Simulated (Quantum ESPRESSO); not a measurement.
**InAs (F-43m): phonons by linear response**

How does InAs (F-43m) vibrate, and is this structure a minimum?

Method: DFT LDA, scalar-relativistic, plane waves, PseudoDojo norm-conserving pseudopotentials, in Quantum ESPRESSO 7.5.

The database entry behind the starting cell differs from later determinations by our own check (about 0.4 % short), so it need not match the best structure at ambient conditions.

**1. Starting point**

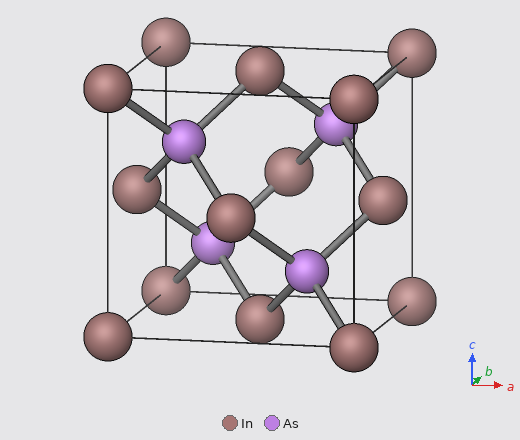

The starting structure, seen slightly off an axis (indium brown, arsenic purple). This picture shows the conventional cell, with its axes. Bonds to atoms that aren't drawn are left out. Some periodic images of atoms are drawn too.

As a file:

```
In As
1.0
    -3.01800    0.00000    3.01800
     0.00000    3.01800    3.01800
    -3.01800    3.01800    0.00000
In As
1 1
Direct
  0.00000 0.00000 0.00000
  0.25000 0.25000 0.25000
```

**2. A first look**

Before anything dear is run, a loose run with smearing shows whether this is a metal and how far the cell is from rest.

Input file probe.in:

```
&control
   calculation = 'scf'
   prefix = 'x'
   outdir = './tmp'
   pseudo_dir = './pseudo'
   tprnfor = .true.
   tstress = .true.
   verbosity = 'high'
/
&system
   ibrav = 2
   celldm(1) = 11.40638689
   nat = 2
   ntyp = 2
   ecutwfc = 88.0
   occupations = 'smearing'
   smearing = 'gaussian'
   degauss = 0.01
/
&electrons
   conv_thr = 1.0d-07
   mixing_beta = 0.7
   electron_maxstep = 100
/
ATOMIC_SPECIES
 In    114.8180  In.upf
 As     74.9216  As.upf
ATOMIC_POSITIONS crystal
 In     0.000000000   0.000000000   0.000000000
 As     0.250000000   0.250000000   0.250000000
K_POINTS automatic
 6 6 6 1 1 1
```

Command:

```console
$ OMP_NUM_THREADS=1 mpirun -n 4 pw.x -nk 4 -in probe.in > probe.out
```

The log of the run:

```text
[banners, grids, parts of the stress and lines that vanish by symmetry left out]
Program PWSCF v.7.5
     bravais-lattice index     =            2
     lattice parameter (alat)  =      11.4064  a.u.
[...]
kinetic-energy cutoff     =      88.0000  Ry
     charge density cutoff     =     352.0000  Ry
     scf convergence threshold =      1.0E-07
[...]
Exchange-correlation= SLA  PW   NOGX NOGC
                           (   1   4   0   0   0   0   0)
[...]
24 Sym. Ops. (no inversion) found
[...]
(     0          1          0      )
                  (     0          0          1      )
[...]
(  0.0000000  1.0000000  0.0000000 )
                  (  0.0000000  0.0000000  1.0000000 )
[...]
(     1          0         -1      )
                  (     0          0         -1      )
[...]
(  0.0000000  1.0000000  0.0000000 )
[...]
(    -1          0          1      )
                  (    -1          0          0      )
[...]
(  0.0000000  0.0000000  1.0000000 )
                  (  0.0000000 -1.0000000  0.0000000 )
[...]
number of k points=    28  Gaussian smearing, width (Ry)=  0.0100
[...]
End of self-consistent calculation
[...]
the Fermi energy is     8.1719 ev
!    total energy              =    -344.47716285 Ry
[...]
convergence has been achieved in   6 iterations
[...]
atom    1 type  1   force =     0.00000000    0.00000000    0.00000000
     atom    2 type  2   force =    -0.00000000   -0.00000000    0.00000000
[...]
Total force =     0.000000     Total SCF correction =     0.000000
[...]
total   stress  (Ry/bohr**3)                   (kbar)     P=       -4.31
[...]
XML data file, charge density, pseudopotentials, collected wavefunctions

   JOB DONE.
```

Run time: 9.9 s. Hardware: 4 MPI ranks of Intel Xeon Platinum 8375C at 2.90GHz (Ice Lake), shared host.

This step gave:

| Item | Value |
| --- | --- |
| volume per atom | 27.49 Å³ |
| pressure | -0.4310 GPa |
| gap on the k-mesh | 0.8041 eV |

A gap of 0.80 eV opens on this mesh, so the crystal is taken as an insulator; the start stands at -0.43 GPa.

**3. Relaxation**

The relaxation runs at a cutoff a fifth above that of the response, since stress converges more slowly with the basis than frequencies do. Forces and stress are brought to rest with tight thresholds.

Input file relax.in:

```
&control
   calculation = 'vc-relax'
   prefix = 'x'
   outdir = './tmp'
   pseudo_dir = './pseudo'
   tprnfor = .true.
   tstress = .true.
   forc_conv_thr = 2.0d-05
   etot_conv_thr = 1.0d-07
   nstep = 40
/
&system
   ibrav = 2
   celldm(1) = 11.40638689
   nat = 2
   ntyp = 2
   ecutwfc = 106
   occupations = 'fixed'
   nbnd = 16
/
&electrons
   conv_thr = 1.0d-11
   mixing_beta = 0.7
   electron_maxstep = 100
/
&ions
/
&cell
   press_conv_thr = 0.2
/
ATOMIC_SPECIES
 In    114.8180  In.upf
 As     74.9216  As.upf
ATOMIC_POSITIONS crystal
 In     0.000000000   0.000000000   0.000000000
 As     0.250000000   0.250000000   0.250000000
K_POINTS automatic
 8 8 8 1 1 1
```

Command:

```console
$ OMP_NUM_THREADS=1 mpirun -n 4 pw.x -nk 4 -in relax.in > relax.out
```

The log of the run:

```text
[banners, grids, parts of the stress and lines that vanish by symmetry left out]
[banner, memory and clock lines left out]
Program PWSCF v.7.5

[...]
kinetic-energy cutoff     =     106.0000  Ry
     charge density cutoff     =     424.0000  Ry
     scf convergence threshold =      1.0E-11
[...]
energy convergence thresh.=      1.0E-07
     force convergence thresh. =      2.0E-05
     press convergence thresh. =      2.0E-01
     Exchange-correlation= SLA  PW   NOGX NOGC
                           (   1   4   0   0   0   0   0)
[...]
24 Sym. Ops. (no inversion) found
[...]
number of k points=    60
[...]
End of self-consistent calculation
[...]
highest occupied, lowest unoccupied level (ev):     7.8012    8.3856
!    total energy              =    -344.47726010 Ry
[...]
convergence has been achieved in  10 iterations
[...]
atom    1 type  1   force =     0.00000000    0.00000000    0.00000000
     atom    2 type  2   force =     0.00000000    0.00000000    0.00000000
     Total force =     0.000000     Total SCF correction =     0.000000
[...]
total   stress  (Ry/bohr**3)                   (kbar)     P=       -3.96
[...]
number of bfgs steps    =   0
[...]
CELL_PARAMETERS (alat= 11.40638689)
[...]
ATOMIC_POSITIONS (crystal)
In               0.0000000000        0.0000000000        0.0000000000
As               0.2500000000        0.2500000000        0.2500000000
[...]
New effective cutoffs (rho, wfc):  424.16  106.14
[...]
End of self-consistent calculation
[...]
highest occupied, lowest unoccupied level (ev):     7.8288    8.4186
!    total energy              =    -344.47727724 Ry
[...]
convergence has been achieved in   5 iterations
[...]
atom    1 type  1   force =     0.00000000    0.00000000   -0.00000000
     atom    2 type  2   force =     0.00000000   -0.00000000    0.00000000
     Total force =     0.000000     Total SCF correction =     0.000000
[...]
total   stress  (Ry/bohr**3)                   (kbar)     P=       -2.77
[...]
number of bfgs steps    =   1
[...]
CELL_PARAMETERS (alat= 11.40638689)
[...]
ATOMIC_POSITIONS (crystal)
In              -0.0000000000       -0.0000000000        0.0000000000
As               0.2500000000        0.2500000000        0.2500000000
[...]
New effective cutoffs (rho, wfc):  425.02  106.35
[...]
End of self-consistent calculation
[...]
highest occupied, lowest unoccupied level (ev):     7.8703    8.4682
!    total energy              =    -344.47729153 Ry
[...]
convergence has been achieved in   7 iterations
[...]
atom    1 type  1   force =     0.00000000    0.00000000    0.00000000
     atom    2 type  2   force =     0.00000000    0.00000000    0.00000000
     Total force =     0.000000     Total SCF correction =     0.000000
[...]
total   stress  (Ry/bohr**3)                   (kbar)     P=       -0.97
[...]
number of bfgs steps    =   2
[...]
CELL_PARAMETERS (alat= 11.40638689)
[...]
ATOMIC_POSITIONS (crystal)
[...]
New effective cutoffs (rho, wfc):  425.49  106.47
[...]
End of self-consistent calculation
[...]
highest occupied, lowest unoccupied level (ev):     7.8927    8.4950
!    total energy              =    -344.47729350 Ry
[...]
convergence has been achieved in   7 iterations
[...]
atom    1 type  1   force =    -0.00000000   -0.00000000    0.00000000
     atom    2 type  2   force =     0.00000000    0.00000000    0.00000000
     Total force =     0.000000     Total SCF correction =     0.000000
[...]
total   stress  (Ry/bohr**3)                   (kbar)     P=        0.01
[...]
number of bfgs steps    =   3
[...]
small trust_radius: resetting bfgs history
[...]
CELL_PARAMETERS (alat= 11.40638689)
[...]
ATOMIC_POSITIONS (crystal)
[...]
New effective cutoffs (rho, wfc):  425.48  106.47
[...]
End of self-consistent calculation
[...]
highest occupied, lowest unoccupied level (ev):     7.8927    8.4949
!    total energy              =    -344.47729350 Ry
[...]
convergence has been achieved in   3 iterations
[...]
atom    1 type  1   force =     0.00000000    0.00000000    0.00000000
     atom    2 type  2   force =    -0.00000000    0.00000000    0.00000000
     Total force =     0.000000     Total SCF correction =     0.000000
[...]
total   stress  (Ry/bohr**3)                   (kbar)     P=        0.01
[...]
bfgs converged in   5 scf cycles and   4 bfgs steps
[...]
End of BFGS Geometry Optimization
     Final enthalpy           =    -344.4772934957 Ry
     File ./tmp/x.bfgs deleted, as requested
[...]
CELL_PARAMETERS (alat= 11.40638689)
[...]
ATOMIC_POSITIONS (crystal)
In              -0.0000000000        0.0000000000       -0.0000000000
As               0.2500000000        0.2500000000        0.2500000000
[...]
Final scf calculation at the relaxed structure.
[...]
kinetic-energy cutoff     =     106.0000  Ry
     charge density cutoff     =     424.0000  Ry
     scf convergence threshold =      1.0E-13
[...]
press convergence thresh. =      2.0E-01
     Exchange-correlation= SLA  PW   NOGX NOGC
                           (   1   4   0   0   0   0   0)
[...]
24 Sym. Ops. (no inversion) found
[...]
number of k points=    60
[...]
c_bands:  1 eigenvalues not converged
     c_bands:  1 eigenvalues not converged
     c_bands:  1 eigenvalues not converged
[...]
End of self-consistent calculation
[...]
highest occupied, lowest unoccupied level (ev):     7.8927    8.4949
!    total energy              =    -344.47729223 Ry
[...]
convergence has been achieved in  12 iterations
[...]
atom    1 type  1   force =     0.00000000    0.00000000    0.00000000
     atom    2 type  2   force =    -0.00000000   -0.00000000   -0.00000000
     Total force =     0.000000     Total SCF correction =     0.000000
[...]
total   stress  (Ry/bohr**3)                   (kbar)     P=        0.01
[...]
XML data file, charge density, pseudopotentials, collected wavefunctions
```

Elapsed: 2.3 min, on 4 MPI ranks.

Step by step:

```tsv
step	energy less that of the first step (eV)	largest force (eV/Å)	pressure (GPa)	volume (Å³)
1	0.0000	0.0000	-0.40	54.98
2	-0.0002	0.0000	-0.28	54.87
3	-0.0004	0.0000	-0.10	54.70
4	-0.0005	0.0000	0.00	54.61
5	-0.0005	0.0000	0.00	54.61
6	-0.0004	0.0000	0.00	54.61
```

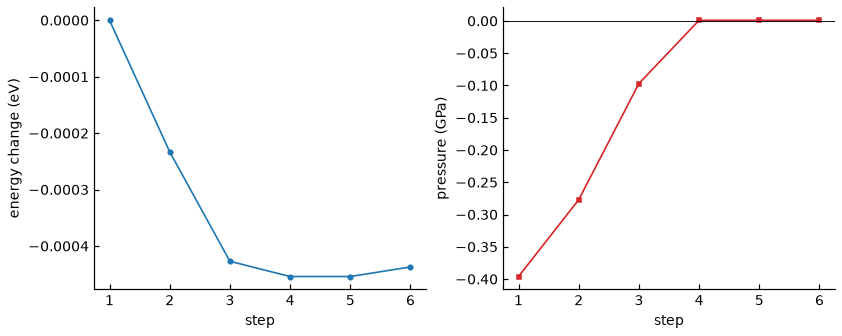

Energy and pressure along the relaxation.

```tsv
conventional cell, symmetrised	before	after	change
a (Å)	6.036	6.023	-0.2 %
b (Å)	6.036	6.023	-0.2 %
c (Å)	6.036	6.023	-0.2 %
volume (Å³/atom)	27.49	27.31	-0.7 %
```

Final coordinates:

```
CELL_PARAMETERS angstrom
-3.01129 0.00000 3.01129
0.00000 3.01129 3.01129
-3.01129 3.01129 0.00000
ATOMIC_POSITIONS crystal
In 0.00000 0.00000 0.00000
As 0.25000 0.25000 0.25000
```

The last row of the table of steps is pw.x's closing run on a basis chosen anew for the final cell, so its energy can jump.

Numbers from this step:

```
volume per atom   : 27.31 Å³
pressure          : 0.001 GPa
gap on the k-mesh : 0.6022 eV
```

The volume changes by -0.7 % from the cell with which this run began.

**4. Ground state**

The response is built on this ground state, so it is converged far tighter than an energy would need. With a gap, occupations are fixed, which also allows the response to an electric field.

Input file scf.in:

```
&control
   calculation = 'scf'
   prefix = 'x'
   outdir = './tmp'
   pseudo_dir = './pseudo'
   tprnfor = .true.
   tstress = .true.
/
&system
   ibrav = 2
   celldm(1) = 11.38100953
   nat = 2
   ntyp = 2
   ecutwfc = 88.0
   occupations = 'fixed'
   nbnd = 16
/
&electrons
   conv_thr = 1.0d-12
   mixing_beta = 0.7
   electron_maxstep = 100
/
ATOMIC_SPECIES
 In    114.8180  In.upf
 As     74.9216  As.upf
ATOMIC_POSITIONS crystal
 In     0.000000000   0.000000000   0.000000000
 As     0.250000000   0.250000000   0.250000000
K_POINTS automatic
 8 8 8 1 1 1
```

Command:

```console
$ OMP_NUM_THREADS=1 mpirun -n 4 pw.x -nk 4 -in scf.in > scf.out
```

The log of the run:

```text
[banners, grids, parts of the stress and lines that vanish by symmetry left out]
[banner, memory and clock lines left out]
Program PWSCF v.7.5

[...]
kinetic-energy cutoff     =      88.0000  Ry
     charge density cutoff     =     352.0000  Ry
     scf convergence threshold =      1.0E-12
[...]
Exchange-correlation= SLA  PW   NOGX NOGC
                           (   1   4   0   0   0   0   0)
[...]
24 Sym. Ops. (no inversion) found
[...]
number of k points=    60
[...]
End of self-consistent calculation
[...]
highest occupied, lowest unoccupied level (ev):     7.8927    8.4949
!    total energy              =    -344.47721651 Ry
[...]
convergence has been achieved in  12 iterations
[...]
atom    1 type  1   force =    -0.00000000    0.00000000   -0.00000000
     atom    2 type  2   force =     0.00000000    0.00000000    0.00000000
     Total force =     0.000000     Total SCF correction =     0.000000
[...]
total   stress  (Ry/bohr**3)                   (kbar)     P=       -0.00
[...]
XML data file, charge density, pseudopotentials, collected wavefunctions
```

Elapsed: 27 s, on 4 MPI ranks.

Numbers from this step:

- pressure: 0 GPa

The cell stands at 0 GPa, close enough for phonons.

[end of part 1 of 5]

[Host names and launcher messages were left out of these logs when they were recorded.]

[Logs are printed without paths, hosts, clocks, repeated set-up lines and the standing remarks that a program may print on its own settings, such as how far it seeks lower states.]

[Hosts, paths, dates, database ids (printed as entryN), source tags and the programs' standing remarks are cut or masked in the printed files.]
